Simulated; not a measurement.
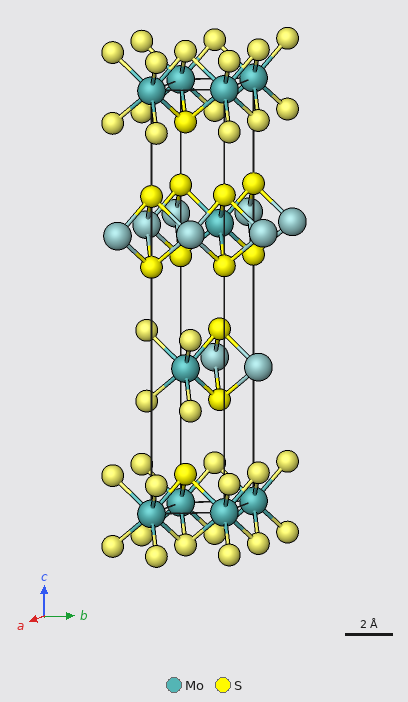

The structure (ball-and-stick view of the cell 3 times as large as that of the calculation, set on its symmetry axes, seen slightly off an axis; neighbours outside the cell are drawn fainter). An atom can appear more than once, as a periodic image. Near neighbours in the periodic cell (some may lie outside the picture): Mo has 6 S at 2.40 Å; S has 3 Mo at 2.40 Å.

## Run report: MoS₂, single-point calculation (part 1 of 2)

System: MoS₂ (R3m, 3 atoms in the cell).
Method: DFT, HSE06, plane waves, PAW, no spin polarisation (unnamed code).

The structure derives from an entry of the Crystallography Open Database. The geometry comes from this level: r2scan-rvv10. Figures and captions count atoms from 1; the log counts them from 0 in places.

### Output
```
Warning: output.stress: scf.convergence.dr2_threshold = 1e-7 eV (the SCF's general default) is looser than the 3e-10 eV advised for a printed stress (1e-10 eV for each atom of the cell: 3). What an SCF threshold leaves in a stress goes as its square root, and in the free energy as the threshold itself, and one threshold admits the most on a small cell: of the crystals measured, under no hybrid functional and no lock of the moments, on runs that ended without the residual-converged pass, on stresses that held no estimate of that error, the worst erred by over 100 MPa in a component at 1e-7 eV an atom and by under 5 at 1e-10. Set scf.convergence.dr2_threshold to 3e-10 eV or tighter. The threshold is an SCF's pass mark: one that does not reach it within its budget of iterations ends unconverged, or closes short of it on a stop that the run arms, and scf.convergence.dr2_threshold's page says what that costs each kind of run
Warning: output.stress: scf.exx.energy_threshold = 1e-6 eV is looser than the 3e-8 eV advised for a stress under a hybrid functional (1e-8 eV for each atom of the cell: 3). Every SCF of the exchange loop can meet its threshold on dr2 while the loop round them stops early: no threshold on dr2 bounds what that leaves in the stress. Set scf.exx.energy_threshold to 3e-8 eV or tighter. The threshold is the loop's pass mark: a loop that does not reach it within its budget of cycles ends unconverged, and scf.exx.energy_threshold's page has the law
basis.fft_grid_basis auto: the FFT boxes are laid along the combinations [[1, -1, 0], [0, 1, 0], [0, -1, 1]] of the cell's own vectors, 3.175, 6.460 and 3.175 Å long. The dense box has 24×45×24 points. Along the cell's own vectors, as sized, it would have 45×45×45, 3.52 times as many. Of the 6 symmetry operations that the crystal satisfies within crystal.symmetry.tolerance (time reversal apart; of a slab, those that keep its plane) the dense box along the cell's own vectors carries 6, and the one as laid loses 4 of those. basis.fft_grid_basis: typed keeps the cell's own vectors: state it where this run's energies or levels are differenced outside the engine with another run's, or held beside a run that keeps those vectors. Those combinations have planes normal to reciprocal vector 3, as the cell's own vectors have. Each planar average written beside output.write_density, output.write_potential has a row for each plane of the box: 24. The volumetric files lie along those combinations, not along the cell's own vectors: a cube or XSF file states them, and fields.json those of NumPy files.
scf.n_extra_bands = 4 over 13 filled bands (N_el = 26.0): the run solves 17 bands
Engine: dft, aarch64-unknown-linux-gnu
Pseudopotentials: kind: paw
Pseudopotential: Mo, paw, valence charge 14, recommended cutoff 420 eV (normal), Mo.paw
Pseudopotential: S, paw, valence charge 6, recommended cutoff 420 eV (normal), S.paw
Functional definition: HSE06
  parameter a = 0.25
  parameter omega = 0.11/bohr
  exchange = pbe_x - a*pbe_x_sr(omega) + a*exact_x_sr(omega)
  correlation = pbe_c
davidson cushion auto → on  (no smearing: the cushion is to keep the highest requested band from converging to the state above it; pin scf.eigensolver.cushion to override)
Crystal: 3 atoms, lattice volume = 54.080 Å³
Basis set: ecut = 420 eV, 1035 PW (Γ), FFT grids on a1−a2, a2, −a2+a3, exchange–correlation on 48×90×48 points (8 copies of the dense FFT grid, shifted against one another)
Bands: 17, of which v1, the nominal top of the filled ones, is band 13 counted from 1 (12 counted from 0)
Symmetry: 6 space group operations
Space group: R3m (ITA 160), of the structure as read, at distance tolerance 3.8e-5 Å
k-points: 13 of 64 (time reversal used)
Non-local potential: Mo, projectors of the file, l = 0: 3, l = 1: 2, l = 2: 2, l = 3: 1
Non-local potential: S, projectors of the file, l = 0: 2, l = 1: 2, l = 2: 2
PAW form: soft (Blöchl's): semilocal exchange-correlation on the pseudo side does not see the compensation charge
PAW frozen core: Mo, regenerated for the run's functional, and the local potential with it (the file was generated under x = pbe(κ = 0.804, μ = 0.2195149727645171), c = pbe(β = 0.06672455060314922))
PAW frozen core: S, regenerated for the run's functional, and the local potential with it (the file was generated under x = pbe(κ = 0.804, μ = 0.2195149727645171), c = pbe(β = 0.06672455060314922))
PAW one-centre angular grid: Mo, 590 points (default); XC on 64 Gauss nodes
PAW one-centre angular grid: S, 110 points (default); XC on 64 Gauss nodes
Initial density: superposition of atomic densities (neutral atoms: chi_scale 0, normalization atom), corrected by the library's trained network
Initial wavefunctions: pseudopotential atomic-orbital guess
Functional: x = pbe(κ = 0.804, μ = 0.2195149727645171), c = pbe(β = 0.06672455060314922), warm-up for x = pbe(κ = 0.804, μ = 0.2195149727645171) + 0.25 (exact − pbe) at short range (hse, ω = 0.20786987370883472 Å⁻¹), c = pbe(β = 0.06672455060314922); HSE06 as pw.x's `hse` composes it (authors' and Libxc's form: `xc: wpbeh`)
SCF iter   1: F=—  HF=-6762.822972 eV  |F-HF|=—  |Δ(HF+E_count)|=         —  Δρ=5.56e-3  dr2=4.16e-3  ethr=1.77e-3  ⟨swp⟩=5.3  Hψ=955  notcnv=0
preconditioner: auto → none  [insulator: Δε(μ)=1.228 eV  Ē_g=8.150 eV  n_scr=16 (ndim 8)  ℏωp=21.4 eV  f_vac=0.018]
SCF iter   2: F=—  HF=-6762.827659 eV  |F-HF|=—  |Δ(HF+E_count)|=   4.69e-3  Δρ=2.87e-3  dr2=1.30e-3  ethr=1.60e-5  ⟨swp⟩=4.0  Hψ=696  notcnv=0
SCF iter   3: F=—  HF=-6762.830865 eV  |F-HF|=—  |Δ(HF+E_count)|=   3.21e-3  Δρ=2.45e-3  dr2=9.18e-3  ethr=5.01e-6  ⟨swp⟩=4.0  Hψ=716  notcnv=0  recentre
iter 4 solved again at ethr=4.63e-7 eV; its pass at ethr=5.01e-6 eV (dr2=1.20e-4 eV) is discarded
SCF iter   4: F=-6762.829579 eV  HF=-6762.829657 eV  |F-HF|=7.81e-5  |Δ(HF+E_count)|=   1.21e-3  Δρ=3.72e-4  dr2=1.21e-4  ethr=4.63e-7  ⟨swp⟩=2.0  Hψ=1131  notcnv=0
SCF 1 stopped early in 4 iterations: F = -6762.829579 eV  dr2 = 1.21e-4
  greatest PAW one-centre occupation: 0.998 electrons in one spin orbital (limit 2), on the Mo atom at site 0 (counted from 0), in its partial waves of l = 0
Initial density: handed on by an earlier stage of this run
Initial wavefunctions: those handed on with the density
Functional: x = pbe(κ = 0.804, μ = 0.2195149727645171) + 0.25 (exact − pbe) at short range (hse, ω = 0.20786987370883472 Å⁻¹), c = pbe(β = 0.06672455060314922); HSE06 as pw.x's `hse` composes it (authors' and Libxc's form: `xc: wpbeh`)
Exchange kernel: α = 0.2500, screened, ω = 0.2079 Å⁻¹, Wigner–Seitz truncation, v(0) = 1002.2914 eV·Å³, q-mesh 4×4×4, nearest image of the exchange supercell L = 12.70 Å, pair-density grid 20×45×20, without the augmentation charges, whose exchange is taken in its separable form by FFT convolution over the k-point mesh (the finest that the files' search goes to), smooth part of the exact exchange by density-matrix convolution
Frozen-core exchange: fock
SCF iter   1: F=—  HF=-6765.873270 eV  |F-HF|=—  |Δ(HF+E_count)|=         —  Δρ=1.20e-2  dr2=1.62e-1  ethr=4.66e-6  ⟨swp⟩=5.8  Hψ=997  notcnv=0
preconditioner: auto → none  [insulator: Δε(μ)=1.753 eV  Ē_g=9.659 eV  n_scr=16 (ndim 8)  ℏωp=21.4 eV  f_vac=0.018]
SCF iter   2: F=—  HF=-6765.911443 eV  |F-HF|=—  |Δ(HF+E_count)|=   3.82e-2  Δρ=1.57e-2  dr2=4.33e-1  ethr=4.66e-6  ⟨swp⟩=5.1  Hψ=1009  notcnv=0  recentre
SCF iter   3: F=—  HF=-6765.843558 eV  |F-HF|=—  |Δ(HF+E_count)|=   6.79e-2  Δρ=3.62e-3  dr2=9.74e-3  ethr=4.66e-6  ⟨swp⟩=5.0  Hψ=921  notcnv=0
SCF iter   4: F=—  HF=-6765.848686 eV  |F-HF|=—  |Δ(HF+E_count)|=   5.13e-3  Δρ=1.68e-3  dr2=1.79e-3  ethr=4.66e-6  ⟨swp⟩=3.2  Hψ=718  notcnv=0
SCF iter   5: F=—  HF=-6765.848291 eV  |F-HF|=—  |Δ(HF+E_count)|=   3.95e-4  Δρ=4.77e-4  dr2=1.13e-4  ethr=4.66e-6  ⟨swp⟩=3.0  Hψ=581  notcnv=0
SCF iter   6: F=—  HF=-6765.848624 eV  |F-HF|=—  |Δ(HF+E_count)|=   3.33e-4  Δρ=3.86e-4  dr2=2.02e-4  ethr=1.94e-7  ⟨swp⟩=3.1  Hψ=683  notcnv=0
SCF iter   7: F=—  HF=-6765.848589 eV  |F-HF|=—  |Δ(HF+E_count)|=   3.48e-5  Δρ=5.55e-5  dr2=7.32e-6  ethr=1.94e-7  ⟨swp⟩=3.1  Hψ=598  notcnv=0
SCF iter   8: F=-6765.848588 eV  HF=-6765.848588 eV  |F-HF|=1.50e-7  |Δ(HF+E_count)|=   1.38e-6  Δρ=2.22e-5  dr2=1.07e-6  ethr=2.47e-8  ⟨swp⟩=3.0  Hψ=562  notcnv=0
SCF 2 stopped early in 8 iterations: F = -6765.848588 eV  dr2 = 1.07e-6
  Residual-converged pass: ⟨swp⟩=4.0  Hψ=682  notcnv=0  max |occ|·‖R‖ = 6.0e-6 eV (tolerance 6.7e-6 eV)  dr2=1.08e-6  dr2_onsite=1.54e-8  max |Δocc| = 0.0e0
hybrid outer 1: dexx = +8.897e-3 eV, tail = 1.22e-5 eV
Exchange kernel: α = 0.2500, screened, ω = 0.2079 Å⁻¹, Wigner–Seitz truncation, v(0) = 1002.2914 eV·Å³, q-mesh 4×4×4, nearest image of the exchange supercell L = 12.70 Å, pair-density grid 20×45×20, without the augmentation charges, whose exchange is taken in its separable form by FFT convolution over the k-point mesh (the finest that the files' search goes to), smooth part of the exact exchange by density-matrix convolution
Frozen-core exchange: fock
SCF iter   1: F=—  HF=-6765.848550 eV  |F-HF|=—  |Δ(HF+E_count)|=         —  Δρ=4.53e-5  dr2=5.20e-7  ethr=2.35e-7  ⟨swp⟩=3.0  Hψ=538  notcnv=0
preconditioner: auto → none  [insulator: Δε(μ)=1.752 eV  Ē_g=9.557 eV  n_scr=16 (ndim 8)  ℏωp=21.4 eV  f_vac=0.019]
SCF iter   2: F=—  HF=-6765.848550 eV  |F-HF|=—  |Δ(HF+E_count)|=   1.03e-7  Δρ=1.58e-5  dr2=5.64e-8  ethr=1.82e-9  ⟨swp⟩=3.1  Hψ=634  notcnv=0
SCF iter   3: F=—  HF=-6765.848551 eV  |F-HF|=—  |Δ(HF+E_count)|=   1.96e-7  Δρ=5.91e-6  dr2=1.70e-8  ethr=9.41e-11  ⟨swp⟩=3.5  Hψ=722  notcnv=0
SCF iter   4: F=—  HF=-6765.848550 eV  |F-HF|=—  |Δ(HF+E_count)|=   4.86e-9  Δρ=9.18e-7  dr2=2.40e-9  ethr=5.55e-11  ⟨swp⟩=3.0  Hψ=537  notcnv=0
SCF iter   5: F=—  HF=-6765.848551 eV  |F-HF|=—  |Δ(HF+E_count)|=   9.06e-9  Δρ=1.72e-6  dr2=1.37e-9  ethr=1.00e-12  ⟨swp⟩=4.3  Hψ=804  notcnv=0
SCF iter   6: F=-6765.848551 eV  HF=-6765.848551 eV  |F-HF|=9.64e-11  |Δ(HF+E_count)|=  2.77e-10  Δρ=6.82e-7  dr2=1.53e-10  ethr=1.00e-12  ⟨swp⟩=3.5  Hψ=690  notcnv=0
SCF 3 converged in 6 iterations: F = -6765.848551 eV  dr2 = 1.53e-10
  Residual-converged pass: ⟨swp⟩=2.1  Hψ=401  notcnv=0  max |occ|·‖R‖ = 5.1e-7 eV (tolerance 5.4e-7 eV)  dr2=1.53e-10  dr2_onsite=8.59e-12  max |Δocc| = 0.0e0
```

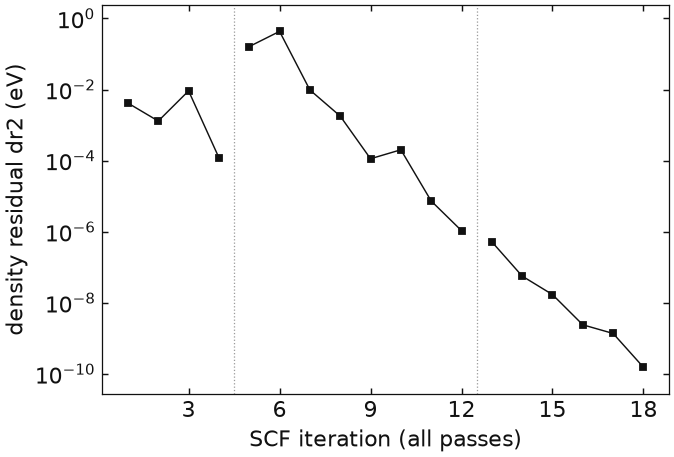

Convergence of the self-consistent field: density residual dr2 against the SCF iteration. The run starts with a semilocal functional; after that each stretch between dotted lines is one SCF of the hybrid functional between two exact rebuilds of the exchange operator by the outer loop. Early passes are stopped at a loose threshold. The passes take 4, 8 and 6 iterations.

```
hybrid outer 2: dexx = +3.506e-7 eV, tail = 6.69e-9 eV, Δε = 8.99e-4 eV (about 2.18e-5 eV left of the loop's levels), ΔF = 1.17e-3 eV/Å (tail 3.78e-4)
hybrid SCF converged: 2 outer / 14 inner (+4 warm-up), last move |dexx| = 3.51e-7 eV, tail = 6.69e-9 eV
Stability not checked: this state was not tested for a lower state beside it, because the functional holds exact exchange (a hybrid, or Hartree-Fock), whose exchange loop this test does not read (fock_operator; see scf.lower_state_search)
Free energy (F): -6765.848551 eV
Frozen-core exchange: fock
Harris-Foulkes:  -6765.848551 eV  (|F-HF|=9.64e-11)
Internal energy: -6765.848551 eV  (E = F + TS)
E sigma→0 (E₀):  -6765.848551 eV
Fermi energy:    10.414265 eV
```

The HSE06 single point behind this (3 atoms in its input) took 10 s of wall time on 4 threads of Arm Neoverse V2, with a peak memory of 0.55 GiB. Launch command: `dft run input.yaml --threads 4 --pin off --max-ram 3686MiB --backend cpu --events-out ev --progress --plain --runs-dir out`. The host was shared, so the time is rough. The unnamed code was a development build.
